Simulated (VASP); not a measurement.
# TlReCl3: a set of VASP runs, part 2 of 2

How do the results for TlReCl3 move with the method? The cell is invented: it takes the structure of a Materials Project entry for CsPdCl3 (space group 221 there), with some of its atoms replaced by other elements, volume scaled by an estimate. It may not be a known or stable phase. Left out of this account: 1 further run (core levels: it ended without a result to show).

VASP 6.6.1, plane waves and PAW; the level of theory is named at each step.

So far, pressure (GPa): step 2 (relaxation of the start cell) 0.00567; step 3 (second relaxation) 0.0263.

**5. Full relaxation (PW91, through ASE)**

This step: PW91, spin-polarised from a ferromagnetic start; plane waves and PAW (Tl_d, Re, Cl); invented cell (VASP 6.6.1).

The start need not lie at this functional's minimum. ISIF = 3 frees volume, shape and positions, and EDIFFG sets the threshold on forces and stress at which the search stops. PW91 is the forerunner of PBE and gives much the same.

File run.py:

```python
import numpy as np
from ase.calculators.vasp import Vasp
from ase import Atoms

atoms = Atoms(['Tl', 'Re', 'Cl', 'Cl', 'Cl'],
              cell=[[4.90541439, 0.0, 0.0], [0.0, 4.90541439, 0.0], [0.0, 0.0, 4.90541439]],
              scaled_positions=[[0.5, 0.5, 0.5], [0.0, 0.0, 0.0], [0.0, 0.0, 0.5], [0.5, 0.0, 0.0], [0.0, 0.5, 0.0]],
              pbc=True)

calc = Vasp(
    pp='PBE',
    prec='Accurate',
    encut=400,
    ediff=1e-06,
    nelm=100,
    ismear=-1,
    sigma=0.1,
    lreal=False,
    algo='Normal',
    gga='91',
    lnoncollinear=True,
    nbands=52,
    gga_compat=False,
    lasph=True,
    isym=-1,
    lmaxmix=4,
    lorbit=11,
    lwave=False,
    lcharg=False,
    kpar=2,
    ibrion=2,
    nsw=60,
    isif=3,
    ediffg=-0.01,
    pp_version='64',
    setups={'Tl': '_d', 'Re': '', 'Cl': ''},
    kpts=(4, 4, 4),
    gamma=True,
    txt='vasp.out',
    custom={'MAGMOM': '0 0 0 0.577 0.577 0.577 0 0 0 0 0 0 0 0 0'},
)
atoms.calc = calc

print("energy (eV):", round(atoms.get_potential_energy(), 6))
print("Fermi level (eV):", round(calc.get_fermi_level(), 4))
print("forces (eV/A):")
print(np.round(atoms.get_forces(), 4))
print("stress (GPa, Voigt, tension positive):", np.round(atoms.get_stress() * 160.21766, 3))
print("cell (A, degrees):", np.round(atoms.cell.cellpar(), 4))
print("volume (A^3):", round(atoms.get_volume(), 4))
print("positions:")
print(np.round(atoms.get_scaled_positions(), 5))
```

The projector-augmented-wave data sets are Tl_d, Re and Cl (PBE family, release 64).

Command:

```
export ASE_VASP_COMMAND="mpirun -np 2 vasp_ncl"
python run.py
```

Output:

```text
energy (eV): -20.814869
Fermi level (eV): 5.156
forces (eV/A):
[[ 0.  0.  0.]
 [-0.  0.  0.]
 [ 0. -0. -0.]
 [-0. -0. -0.]
 [ 0. -0.  0.]]
stress (GPa, Voigt, tension positive): [-1.346 -1.346 -1.346  0.     0.     0.   ]
cell (A, degrees): [ 4.9054  4.9054  4.9054 90.     90.     90.    ]
volume (A^3): 118.0394
positions:
[[0.5 0.5 0.5]
 [0.  0.  0. ]
 [0.  0.  0.5]
 [0.5 0.  0. ]
 [0.  0.5 0. ]]
```

Wall time 11 min (2 MPI ranks of AMD EPYC 7R43, shared host); peak memory 1.1 GiB.

ASE turned this into the INCAR:

```
ENCUT = 400.000000
SIGMA = 0.100000
EDIFF = 1.00e-06
EDIFFG = -1.00e-02
ALGO = Normal
GGA = 91
PREC = Accurate
IBRION = 2
ISIF = 3
ISMEAR = -1
ISYM = -1
KPAR = 2
LMAXMIX = 4
LORBIT = 11
NBANDS = 52
NELM = 100
NSW = 60
LASPH = .TRUE.
LCHARG = .FALSE.
LWAVE = .FALSE.
LNONCOLLINEAR = .TRUE.
GGA_COMPAT = .FALSE.
LREAL = .FALSE.
MAGMOM = 0 0 0 0.577 0.577 0.577 0 0 0 0 0 0 0 0 0  # <Custom ASE key>
```

ASE turned this into the KPOINTS:

```
KPOINTS created by Atomic Simulation Environment
0
Gamma
4 4 4
0 0 0
```

VASP's own log, vasp.out:

```text
[banner, memory and clock lines left out]
running    2 mpi-ranks, on    1 nodes
[...]
|                                                                             |
|               ----> ADVICE to this user running VASP <----                  |
|                                                                             |
|     You enforced a specific xc type in the INCAR file but a different       |
|     [... a line on the potential file left out ...]
|     I HOPE YOU KNOW WHAT YOU ARE DOING!                                     |
|                                                                             |

 LDA part: xc-table for (Slater(with rela. corr.)+CA(PZ))
 , standard interpolation
 POSCAR, INCAR and KPOINTS ok, starting setup
[...]
entering main loop
       N       E                     dE             d eps       ncg     rms          rms(c)
DAV:   1     0.230341044548E+03    0.23034E+03   -0.17110E+04 12080   0.127E+03
DAV:   2    -0.179333623418E+01   -0.23213E+03   -0.22099E+03 12536   0.409E+02
DAV:   3    -0.209918980102E+02   -0.19199E+02   -0.18687E+02 11920   0.983E+01
DAV:   4    -0.215414030706E+02   -0.54951E+00   -0.53378E+00 11224   0.277E+01
[...]
DAV:  22    -0.208636465509E+02    0.15442E-05   -0.41826E-05  8228   0.435E-02    0.679E-03
DAV:  23    -0.208636462067E+02    0.34419E-06   -0.16405E-05  8984   0.310E-02    0.480E-03
DAV:  24    -0.208636460030E+02    0.20377E-06   -0.10131E-05  8736   0.236E-02    0.314E-03
 hard stop encountered!  aborting job ...
|                                                                             |
|           W    W    AA    RRRRR   N    N  II  N    N   GGGG   !!!           |
|           W    W   A  A   R    R  NN   N  II  NN   N  G    G  !!!           |
|           W    W  A    A  R    R  N N  N  II  N N  N  G       !!!           |
|           W WW W  AAAAAA  RRRRR   N  N N  II  N  N N  G  GGG   !            |
|           WW  WW  A    A  R   R   N   NN  II  N   NN  G    G                |
|           W    W  A    A  R    R  N    N  II  N    N   GGGG   !!!           |
|                                                                             |
|     The electronic self-consistency was not achieved in the given           |
|     number of steps (NELM). The forces and other quantities evaluated       |
|     might not be reliable so examine the results carefully. If you find     |
|     spurious results, we suggest increasing NELM, if you were close to      |
|     convergence or switching to a different ALGO or adjusting the           |
|     density mixing parameters otherwise.                                    |
|                                                                             |

 soft stop encountered!  aborting job ...
   1 F= -.20863646E+02 E0= -.20814869E+02  d E =-.975544E-01  mag=     1.2667     1.2675     1.2665
 deleting file STOPCAR
```

The run was stopped at its time limit, by a STOPCAR file.

More ranks or a longer limit would be the way on.

**6. Self-consistent run (BLYP, cell expanded, through ASE)**

This step: BLYP, spin-polarised from a ferromagnetic start (one magnetic atom a cell); plane waves and PAW (Tl_d_GW, Re_sv_GW, Cl_GW); invented cell (VASP 6.6.1).

A single point gives energy, forces and stress at these settings. BLYP comes from molecular chemistry and underbinds dense solids.

File run.py:

```python
import numpy as np
from ase.calculators.vasp import Vasp
from ase import Atoms
from ase.dft.bandgap import bandgap

atoms = Atoms(['Tl', 'Re', 'Cl', 'Cl', 'Cl'],
              cell=[[5.28419746, 0.0, 0.0], [0.0, 5.28419746, 0.0], [0.0, 0.0, 5.28419746]],
              scaled_positions=[[0.5, 0.5, 0.5], [0.0, 0.0, 0.0], [0.0, 0.0, 0.5], [0.5, 0.0, 0.0], [0.0, 0.5, 0.0]],
              pbc=True)

calc = Vasp(
    xc='blyp',
    pp='PBE',
    prec='Accurate',
    encut=420,
    ediff=1e-06,
    nelm=100,
    ismear=-1,
    sigma=0.02,
    lreal=False,
    algo='Normal',
    ispin=2,
    lmaxmix=4,
    lorbit=11,
    lwave=False,
    lcharg=False,
    kpar=2,
    isif=2,
    pp_version='64',
    setups={'Tl': '_d_GW', 'Re': '_sv_GW', 'Cl': '_GW'},
    kpts=(4, 4, 4),
    gamma=True,
    txt='vasp.out',
    magmom=[0.0, 1.0, 0.0, 0.0, 0.0],
)
atoms.calc = calc

print("energy (eV):", round(atoms.get_potential_energy(), 6))
print("Fermi level (eV):", round(calc.get_fermi_level(), 4))
print("forces (eV/A):")
print(np.round(atoms.get_forces(), 4))
print("stress (GPa, Voigt, tension positive):", np.round(atoms.get_stress() * 160.21766, 3))
print("magnetic moment (muB):", round(atoms.get_magnetic_moment(), 3))
gap, p1, p2 = bandgap(calc, direct=False)
print("gap on the mesh (eV):", round(gap, 4))
```

Potentials, in the order of the species: Tl_d_GW, Re_sv_GW and Cl_GW (PBE family, release 64).

Command:

```
export ASE_VASP_COMMAND="mpirun -np 2 vasp_std"
python run.py
```

Output:

```text
energy (eV): -19.938963
Fermi level (eV): 3.4382
forces (eV/A):
[[0. 0. 0.]
 [0. 0. 0.]
 [0. 0. 0.]
 [0. 0. 0.]
 [0. 0. 0.]]
stress (GPa, Voigt, tension positive): [ 3.895  3.895  3.895 -0.    -0.    -0.   ]
magnetic moment (muB): 2.499
gap on the mesh (eV): 0.0
```

Elapsed: 75 s, on 2 MPI ranks; peak memory 0.5 GiB.

The INCAR that ASE wrote:

```
AGGAC = 1.000000
AGGAX = 1.000000
ALDAC = 0.000000
ENCUT = 420.000000
SIGMA = 0.020000
ALDAX = 1.000000
EDIFF = 1.00e-06
ALGO = Normal
GGA = B5
PREC = Accurate
ISIF = 2
ISMEAR = -1
ISPIN = 2
KPAR = 2
LMAXMIX = 4
LORBIT = 11
NELM = 100
MAGMOM = 1*0.0000 1*1.0000 3*0.0000
LCHARG = .FALSE.
LWAVE = .FALSE.
LREAL = .FALSE.
```

The KPOINTS that ASE wrote:

```
KPOINTS created by Atomic Simulation Environment
0
Gamma
4 4 4
0 0 0
```

VASP's own log, vasp.out:

```text
[banner, memory and clock lines left out]
running    2 mpi-ranks, on    1 nodes
 distrk:  each k-point on    1 cores,    2 groups
 distr:  one band on    1 cores,    1 groups

 POSCAR found type information on POSCAR TlReCl
 POSCAR found :  3 types and       5 ions
 [... a notice as in an earlier step ...]

 LDA part: xc-table for (Slater(with rela. corr.)+VWN5), standard interpolation
 POSCAR, INCAR and KPOINTS ok, starting setup
 FFT: planning ... GRIDC
 FFT: planning ... GRID_SOFT
 FFT: planning ... GRID
 WAVECAR not read
 entering main loop
       N       E                     dE             d eps       ncg     rms          rms(c)
DAV:   1     0.409474028847E+03    0.40947E+03   -0.24643E+04  1854   0.141E+03
DAV:   2     0.907005178075E+01   -0.40040E+03   -0.38998E+03  1958   0.431E+02
DAV:   3    -0.210562941028E+02   -0.30126E+02   -0.29341E+02  1913   0.110E+02
DAV:   4    -0.222831955504E+02   -0.12269E+01   -0.11320E+01  1612   0.169E+01
DAV:   5    -0.224530549856E+02   -0.16986E+00   -0.16725E+00  2080   0.679E+00    0.148E+02
DAV:   6    -0.199443551804E+02    0.25087E+01   -0.21298E+01  1451   0.164E+01    0.107E+02
DAV:   7    -0.198293182860E+02    0.11504E+00   -0.39091E+00  1542   0.109E+01    0.488E+01
DAV:   8    -0.199400560284E+02   -0.11074E+00   -0.72795E-01  1479   0.403E+00    0.181E+01
DAV:   9    -0.199408767993E+02   -0.82077E-03   -0.20809E-01  1664   0.216E+00    0.338E+00
DAV:  10    -0.199425100841E+02   -0.16333E-02   -0.14562E-02  1508   0.771E-01    0.204E+00
DAV:  11    -0.199424363178E+02    0.73766E-04   -0.28160E-03  1595   0.435E-01    0.138E+00
DAV:  12    -0.199425480806E+02   -0.11176E-03   -0.14591E-03  1716   0.236E-01    0.682E-01
DAV:  13    -0.199426051939E+02   -0.57113E-04   -0.27298E-04  1587   0.772E-02    0.121E-01
DAV:  14    -0.199426377359E+02   -0.32542E-04   -0.33810E-05  1571   0.354E-02    0.919E-02
DAV:  15    -0.199426740090E+02   -0.36273E-04   -0.57423E-05  1471   0.452E-02    0.110E-01
DAV:  16    -0.199427060906E+02   -0.32082E-04   -0.15916E-04  1458   0.720E-02    0.111E-01
DAV:  17    -0.199427361128E+02   -0.30022E-04   -0.91182E-05  1624   0.566E-02    0.144E-01
DAV:  18    -0.199427585841E+02   -0.22471E-04   -0.67616E-05  1488   0.468E-02    0.528E-02
DAV:  19    -0.199427747996E+02   -0.16215E-04   -0.83122E-05  1461   0.505E-02    0.172E-02
DAV:  20    -0.199427839517E+02   -0.91520E-05   -0.46630E-05  1555   0.370E-02    0.977E-03
DAV:  21    -0.199427890751E+02   -0.51235E-05   -0.33268E-06  1255   0.131E-02    0.201E-02
DAV:  22    -0.199427895035E+02   -0.42839E-06   -0.15646E-06  1063   0.814E-03
   1 F= -.19942790E+02 E0= -.19938963E+02  d E =-.765292E-02  mag=     2.4995
```

Parts of OUTCAR (step 6):

```text
   k-points           NKPTS =     10   k-points in BZ     NKDIM =     10   number of bands    NBANDS=     31

   ENCUT  =  420.0 eV  30.87 Ry    5.56 a.u.   8.83  8.83  8.83*2*pi/ulx,y,z

   NELECT =      51.0000    total number of electrons

 E-fermi :   3.4382

 spin component 1
 k-point     1 :       0.0000    0.0000    0.0000
  band No.  band energies     occupation
    ...
     25       1.4858      1.00000
     26       1.4858      1.00000
     27       2.3231      1.00000
     28       2.3231      1.00000
     29       3.3554      0.98435
     30       6.2282      0.00000
     31       6.2282      0.00000

 k-point     2 :       0.2500    0.0000    0.0000
  band No.  band energies     occupation
    ...
     24       1.4917      1.00000
     25       1.9686      1.00000
     26       1.9686      1.00000
     27       2.3245      1.00000
     28       2.7234      1.00000
     29       4.7387      0.00000
     30       5.2071      0.00000
     31       5.9412      0.00000

  Total       -3.5869317     -3.5869317     -3.5869317      0.0000000     -0.0000000      0.0000000
  in kB      -38.9490232    -38.9490232    -38.9490232      0.0000000     -0.0000000      0.0000000
  external PRESSURE =     -38.9490232 kB  Pullay stress =       0.0000000 kB

 POSITION                                       TOTAL-FORCE (eV/Angst)
 -----------------------------------------------------------------------------------
      2.64210      2.64210      2.64210         0.000000      0.000000      0.000000
      0.00000      0.00000      0.00000         0.000000      0.000000      0.000000
      0.00000      0.00000      2.64210         0.000000      0.000000      0.000000
      2.64210      0.00000      0.00000         0.000000      0.000000      0.000000
      0.00000      2.64210      0.00000         0.000000      0.000000      0.000000
 -----------------------------------------------------------------------------------
    total drift:                                0.000000      0.000000      0.000000

  FREE ENERGIE OF THE ION-ELECTRON SYSTEM (eV)
  ---------------------------------------------------
  free  energy   TOTEN  =       -19.9427895035 eV

  energy  without entropy=      -19.9351365837  energy(sigma->0) =      -19.93896304

 magnetization (x)
# of ion       s       p       d       f       tot
--------------------------------------------------
    1        0.001   0.001   0.000  -0.000   0.002
    2        0.218   0.006   1.863   0.000   2.088
    3        0.012   0.020   0.009   0.000   0.041
    4        0.012   0.020   0.009   0.000   0.041
    5        0.012   0.020   0.009   0.000   0.041
--------------------------------------------------
tot          0.253   0.069   1.890   0.000   2.213

[... 1 part as in an earlier step ...]

[... 19 further parts left out ...]
```

The cell holds one magnetic atom, so no antiferromagnetic order fits into it. The PAW data sets were made with PBE, which is usual practice but a small mismatch for other functionals.

This step gave:

```yaml
scf_cycles: 22
electrons: 51
bands: 31
free_energy_toten: -19.94 eV
energy_at_zero_smearing: -19.94 eV
fermi_energy: 3.438 eV
pressure: -3.895 GPa
moment_of_the_cell_from_the_last_line_of_the_log: 2.499 μB
```

Spin moment in the PAW sphere by atom:

```tsv
atom	spin moment in the PAW sphere (μB)
Tl1	0.00
Re2	2.09
Cl3	0.04
Cl4	0.04
Cl5	0.04
```

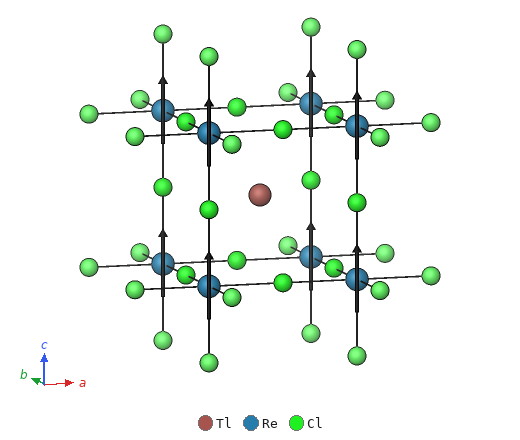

Spin moment in the PAW sphere as arrows, the longest 2.09 μB. Up and down stand for the sign. Arrows give size and sign along the axis of quantisation, drawn up and down the page. Some periodic images of atoms are drawn too.

The pressure is -3.89 GPa and the largest force 0.000 eV/Å, so the cell is not at a minimum at these settings.

**7. Results**

```yaml
relaxed_volume_pbe_5x5x5_mesh: 23.61 Å³/atom
relaxed_conventional_cell_a_b_c_pbe_5x5x5_mesh: 4.905, 4.905, 4.905 Å
space_group_after_relaxing_within_0p02_a_held_by_the_run_pbe_5x5x5_mesh: Pm-3m (No. 221)
pressure_pbe_5x5x5_mesh: 0.0263 GPa
pressure_blyp_4x4x4_mesh_cell_expanded_ferromagnetic_start: -3.89 GPa
moment_of_the_cell_blyp_4x4x4_mesh_cell_expanded_ferromagnetic_start: 2.50 μB
largest_site_moment_blyp_4x4x4_mesh_cell_expanded_ferromagnetic_start: 2.09 μB on Re2
```

What this shows: Total energies from different functionals or data sets have different zeros and can't be compared. Relaxation of the start cell: The cell grew by 3.7 % in volume. Self-consistent run (BLYP, cell expanded, through ASE): Of the spin moment in the PAW sphere by atom, the largest in size is 2.09 μB, on Re2. Spin-orbit coupling is left out, and with elements this heavy it would split and shift bands near the Fermi level. The k-sampling is coarse for a metal, so the Fermi level, moments, pressures and the shape of the cell carry errors. Only the typed magnetic starts were tried, so the magnetic ground state may differ and with it the other results. With an odd electron count and no spin the cell is a metal by construction. No search among competing phases was made. All values are for a static lattice at zero temperature.

[Lines on the potential files, build, host, timing and source positions are cut from VASP's logs without a mark.]

[Logs are printed without paths, hosts, clocks, repeated set-up lines and the standing remarks that a program may print on its own settings, such as how far it seeks lower states.]

[Hosts, paths, dates, database ids (printed as entryN), source tags and the programs' standing remarks are cut or masked in the printed files.]

[A measured line is paired with the nearest computed mode of its activity, which favours agreement.]

[In band tables of VASP the shares of atoms and orbitals are scaled to a sum of 1 inside the atoms' spheres.]
